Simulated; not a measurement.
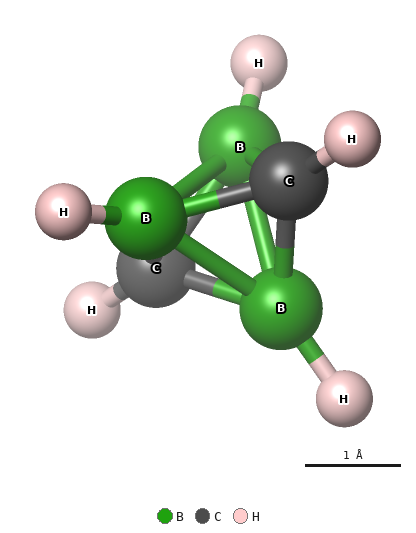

The input geometry (ball-and-stick view, seen at a tilt). Bond lengths as drawn: B–B 1.87 Å, B–C 1.56 Å, B–H 1.16 Å and C–H 1.07 Å.

## C2H5B3: geometry relaxation

C2H5B3 (closo-1,5-C2B3), computed with RKS PBE0-D4/def2-SVP.

The geometry: GFN2-xTB start. Figures and captions count atoms from 1; the log counts them from 0 in places.

### The input
```yaml
crystal:
  periodic: [false, false, false]
  atoms:
    - {symbol: B, position_ang: [0.126130, 0.681640, 0.826830]}
    - {symbol: B, position_ang: [0.672980, -0.834960, -0.118200]}
    - {symbol: C, position_ang: [0.677250, 0.634630, -0.626590]}
    - {symbol: C, position_ang: [-0.677280, -0.634710, 0.626620]}
    - {symbol: B, position_ang: [-0.799240, 0.153390, -0.708480]}
    - {symbol: H, position_ang: [0.261780, 1.415240, 1.716830]}
    - {symbol: H, position_ang: [1.397410, -1.733670, -0.245530]}
    - {symbol: H, position_ang: [1.327100, 1.243430, -1.227930]}
    - {symbol: H, position_ang: [-1.327000, -1.243690, 1.227800]}
    - {symbol: H, position_ang: [-1.659120, 0.318700, -1.471350]}
basis:
  gaussian: {orbitals: def2-SVP}
hamiltonian: {xc: pbe0, dispersion: d4}
scf: {omitted_lower_state_checks: [starts]}
output: {orbitals: {seedname: orbitals}}
relax: {f_tol: 0.02, max_steps: 100}
```

Hardware: 2 threads of Arm Neoverse N1, 23 GiB of memory available, shared host.

Command:
```bash
dft run in.yaml --threads 2 --pin off --events-out ev --progress --plain --max-ram 4352MiB
```

### The program's output
```
Functional definition: PBE0
  name "PBE0"
  cite "Adamo & Barone, J. Chem. Phys. 110, 6158 (1999) doi:10.1063/1.478522"
  cite "Perdew, Burke & Ernzerhof, Phys. Rev. Lett. 77, 3865 (1996) doi:10.1103/PhysRevLett.77.3865"
  parent pbe
  parameter a = 0.25
  parameter kappa = 0.804
  parameter beta = 0.06672455060314922
  exchange = (1 - a)*pbe_x(kappa = kappa, mu = beta*pi^2/3) + a*exact_x
  correlation = pbe_c(beta = beta)
these checks for a lower state are left out or cut short: starts
1096 factors; integrals over basis functions are off by at most 3.0e-4 eV
mean field evaluation 1: about -4169.1962 eV, gradient 5.0e1 eV
mean field evaluation 2: about -4166.3638 eV, gradient 6.0e1 eV
mean field evaluation 4: about -4175.8943 eV, gradient 4.6e-1 eV
mean field evaluation 8: about -4175.8957 eV, gradient 2.8e-3 eV
mean field -4175.89568346 eV, -153.4613358433 hartree, gradient 1.4e-5 eV, S^2 0.000000; 0 other end points of the search recorded, 0 dependent functions left out
the calculation of the forces begins
reference -4175.89571045 eV, -153.4613368352 hartree; 16, 16 occupied and 79, 79 virtual orbitals, 1096 factors
relax step   1: F+E_penalty+E_count = -4176.05649271 eV  Δ(F+E_penalty+E_count) = +0.000e0 eV  max|allowed force component| = 1.107e0 eV/Å  Δτ_max = 0.0000 Å  (23 SCF iters, accepted)
these checks for a lower state are left out or cut short: starts, cluster_reference, orbital_swaps, neighbouring_geometries, increment
1096 factors; integrals over basis functions are off by at most 3.1e-4 eV
mean field evaluation 16: about -4175.9592 eV, gradient 7.2e-3 eV
mean field -4175.96045221 eV, -153.4637160510 hartree, gradient 4.1e-5 eV, S^2 0.000000; 0 other end points of the search recorded, 0 dependent functions left out
the calculation of the forces begins
reference -4175.96047935 eV, -153.4637170484 hartree; 16, 16 occupied and 79, 79 virtual orbitals, 1096 factors
relax step   2: F+E_penalty+E_count = -4176.12107074 eV  Δ(F+E_penalty+E_count) = -6.458e-2 eV  max|allowed force component| = 3.759e-1 eV/Å  Δτ_max = 0.0183 Å  (23 SCF iters, accepted)
these checks for a lower state are left out or cut short: starts, cluster_reference, orbital_swaps, neighbouring_geometries, increment
1096 factors; integrals over basis functions are off by at most 3.1e-4 eV
mean field -4175.96647069 eV, -153.4639372263 hartree, gradient 3.8e-5 eV, S^2 0.000000; 0 other end points of the search recorded, 0 dependent functions left out
the calculation of the forces begins
reference -4175.96649789 eV, -153.4639382255 hartree; 16, 16 occupied and 79, 79 virtual orbitals, 1096 factors
relax step   3: F+E_penalty+E_count = -4176.12705674 eV  Δ(F+E_penalty+E_count) = -5.986e-3 eV  max|allowed force component| = 5.435e-2 eV/Å  Δτ_max = 0.0055 Å  (24 SCF iters, accepted)
these checks for a lower state are left out or cut short: starts, cluster_reference, orbital_swaps, neighbouring_geometries, increment
1096 factors; integrals over basis functions are off by at most 3.1e-4 eV
mean field -4175.96661492 eV, -153.4639425264 hartree, gradient 7.8e-5 eV, S^2 0.000000; 0 other end points of the search recorded, 0 dependent functions left out
the calculation of the forces begins
reference -4175.96664210 eV, -153.4639435254 hartree; 16, 16 occupied and 79, 79 virtual orbitals, 1096 factors
relax step   4: F+E_penalty+E_count = -4176.12722912 eV  Δ(F+E_penalty+E_count) = -1.724e-4 eV  max|allowed force component| = 3.213e-3 eV/Å  Δτ_max = 0.0014 Å  (18 SCF iters, accepted)
```

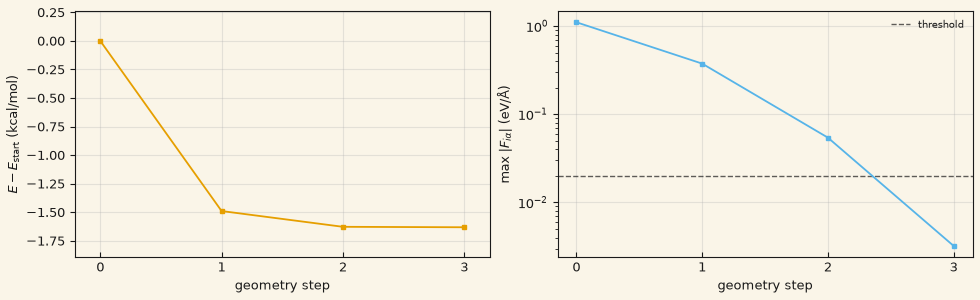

Progress of the relaxation, step by step (the first geometry is step 0 here and step 1 in the log).

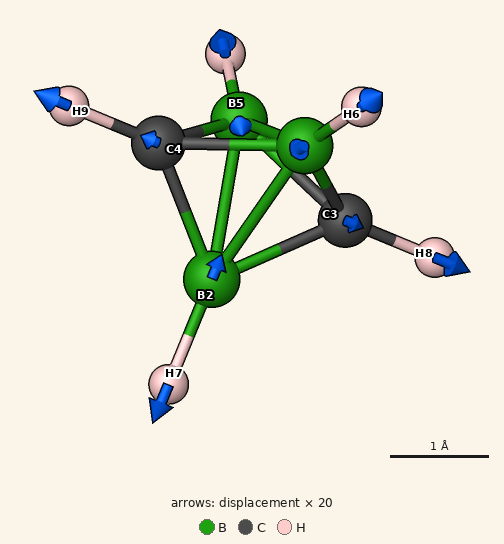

The starting structure with the displacements as blue arrows, magnified 20 times (ball-and-stick view, seen at a tilt). The two geometries are laid on each other by the best rigid fit. The energy falls by 1.63 kcal/mol in 3 geometry steps. Largest force component: 1.1 eV/Å at the start, 0.0032 eV/Å at the end. The largest moves after the best rigid fit, 0.022 Å, are those of H6, H7 and H10. By element the largest moves are H 0.022 Å, B 0.014 Å, C 0.011 Å. Among the contacts that change: B1–H6 1.161 → 1.198 Å, B1–B2 1.869 → 1.844 Å, C3–H8 1.075 → 1.085 Å. (Atoms are counted from 1 in the order of the input.)

```
these checks for a lower state are left out or cut short: starts
1096 factors; integrals over basis functions are off by at most 3.1e-4 eV
mean field -4175.96661492 eV, -153.4639425264 hartree, gradient 7.8e-5 eV, S^2 0.000000; 0 other end points of the search recorded, 0 dependent functions left out
the calculation of the forces begins
reference -4175.96664210 eV, -153.4639435254 hartree; 16, 16 occupied and 79, 79 virtual orbitals, 1096 factors
Total energy: -4176.12725630 eV, -153.4698459884 hartree
Atom 0 at     0.124452     0.672544     0.815764 Å, force     0.000277     0.001985     0.002580 eV/Å
Atom 1 at     0.664026    -0.823857    -0.116698 Å, force     0.002061    -0.002513    -0.000361 eV/Å
Atom 2 at     0.684191     0.641112    -0.632916 Å, force     0.003213     0.002974    -0.003061 eV/Å
Atom 3 at    -0.684193    -0.641109     0.632917 Å, force    -0.003155    -0.002997     0.003081 eV/Å
Atom 4 at    -0.788477     0.151307    -0.699070 Å, force    -0.002379     0.000564    -0.002223 eV/Å
Atom 5 at     0.264457     1.429220     1.733621 Å, force     0.000022     0.000060     0.000023 eV/Å
Atom 6 at     1.411138    -1.750789    -0.247999 Å, force     0.000032    -0.000054    -0.000006 eV/Å
Atom 7 at     1.340196     1.255814    -1.239784 Å, force    -0.000113    -0.000113     0.000131 eV/Å
Atom 8 at    -1.340196    -1.255808     1.239791 Å, force     0.000111     0.000105    -0.000147 eV/Å
Atom 9 at    -1.675586     0.321565    -1.485626 Å, force    -0.000071    -0.000011    -0.000018 eV/Å
Dipole moment:     0.000000    -0.000002    -0.000002 e Å
Checks for a lower state left out: starts
```

### Trajectory as extended XYZ (Å, eV, eV/Å), 4 frames, from step=1 to step=4
```
10
Properties=species:S:1:pos:R:3:forces:R:3 step=1 energy=-4176.05649
B     0.1261    0.6816    0.8268   -0.1677  -0.9049  -1.0985
B     0.6730   -0.8350   -0.1182   -0.8927   1.1071   0.1556
C     0.6773    0.6346   -0.6266   -0.0009   0.0002   0.0017
C    -0.6773   -0.6347    0.6266    0.0005   0.0032  -0.0027
B    -0.7992    0.1534   -0.7085    1.0626  -0.2045   0.9412
H     0.2618    1.4152    1.7168    0.1139   0.6144   0.7449
H     1.3974   -1.7337   -0.2455    0.6063  -0.7523  -0.1065
H     1.3271    1.2434   -1.2279    0.2570   0.2412  -0.2375
H    -1.3270   -1.2437    1.2278   -0.2587  -0.2421   0.2394
H    -1.6591    0.3187   -1.4713   -0.7204   0.1376  -0.6378
10
Properties=species:S:1:pos:R:3:forces:R:3 step=2 energy=-4176.12107
B     0.1252    0.6763    0.8204   -0.0571  -0.3072  -0.3729
B     0.6677   -0.8285   -0.1173   -0.3027   0.3759   0.0530
C     0.6831    0.6401   -0.6320   -0.0405  -0.0378   0.0377
C    -0.6831   -0.6401    0.6320    0.0400   0.0385  -0.0381
B    -0.7930    0.1522   -0.7030    0.3610  -0.0690   0.3197
H     0.2639    1.4264    1.7303    0.0306   0.1645   0.1993
H     1.4084   -1.7473   -0.2475    0.1623  -0.2014  -0.0285
H     1.3382    1.2539   -1.2380    0.0417   0.0392  -0.0385
H    -1.3381   -1.2540    1.2380   -0.0421  -0.0394   0.0389
H    -1.6722    0.3211   -1.4829   -0.1931   0.0366  -0.1705
10
Properties=species:S:1:pos:R:3:forces:R:3 step=3 energy=-4176.12706
B     0.1246    0.6734    0.8168   -0.0083  -0.0445  -0.0538
B     0.6649   -0.8249   -0.1168   -0.0437   0.0544   0.0076
C     0.6846    0.6415   -0.6333   -0.0331  -0.0311   0.0305
C    -0.6846   -0.6415    0.6333    0.0329   0.0311  -0.0306
B    -0.7895    0.1515   -0.7000    0.0524  -0.0099   0.0461
H     0.2646    1.4299    1.7345    0.0008   0.0042   0.0050
H     1.4118   -1.7517   -0.2481    0.0041  -0.0051  -0.0007
H     1.3408    1.2563   -1.2403   -0.0042  -0.0039   0.0040
H    -1.3407   -1.2563    1.2403    0.0042   0.0040  -0.0040
H    -1.6764    0.3218   -1.4864   -0.0050   0.0008  -0.0042
10
Properties=species:S:1:pos:R:3:forces:R:3 step=4 energy=-4176.12723
B     0.1245    0.6725    0.8158    0.0003   0.0020   0.0026
B     0.6640   -0.8239   -0.1167    0.0021  -0.0025  -0.0004
C     0.6842    0.6411   -0.6329    0.0032   0.0030  -0.0031
C    -0.6842   -0.6411    0.6329   -0.0032  -0.0030   0.0031
B    -0.7885    0.1513   -0.6991   -0.0024   0.0006  -0.0022
H     0.2645    1.4292    1.7336    0.0000   0.0001   0.0000
H     1.4111   -1.7508   -0.2480    0.0000  -0.0001   0.0000
H     1.3402    1.2558   -1.2398   -0.0001  -0.0001   0.0001
H    -1.3402   -1.2558    1.2398    0.0001   0.0001  -0.0001
H    -1.6756    0.3216   -1.4856   -0.0001   0.0000   0.0000
```

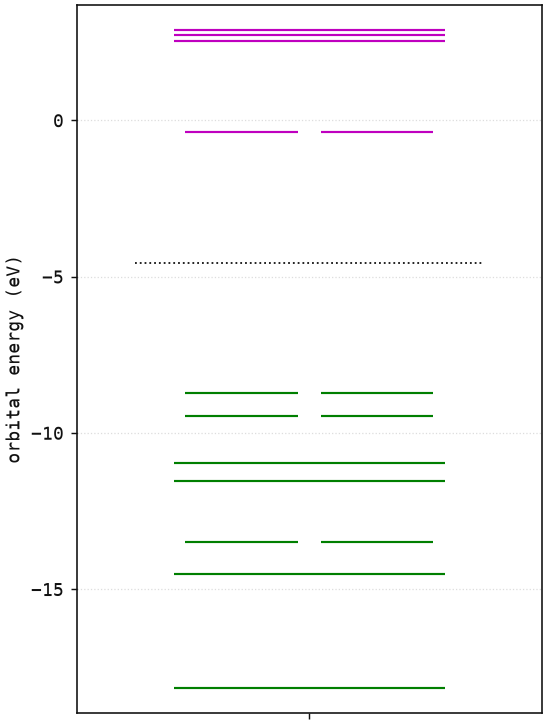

Orbital energies near the frontier; the dotted line parts filled from empty levels, and levels within 0.02 eV of each other stand side by side. Highest filled −8.74 eV, lowest empty −0.39 eV, 8.35 eV apart.

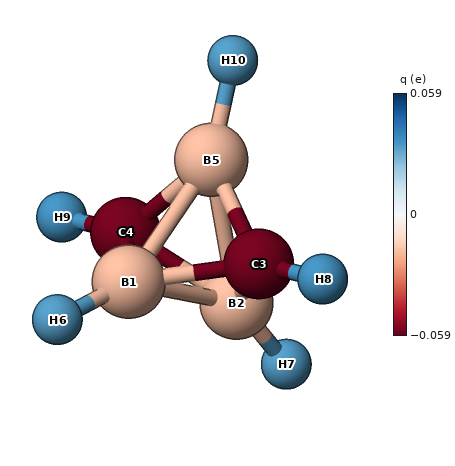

Mulliken charges, as the colour of each atom (ball-and-stick view, seen at a tilt; atoms are numbered from 1 in the order of the input). By element: B −0.02, C −0.06 and H +0.03 e.

### Key numbers

- outcome: converged
- total energy: −4176.1273 eV
- mean-field energy: −4175.9666 eV
- dispersion energy: −0.1606 eV
- SCF solution under orbital rotations: stable
- HOMO: −8.74 eV
- LUMO: −0.39 eV
- largest force (length of the vector) at the end: 0.005 eV/Å
- dipole moment: 0.00 D
- wall time: 15 s (CPU time 29 s)
- peak memory: 0.19 GiB
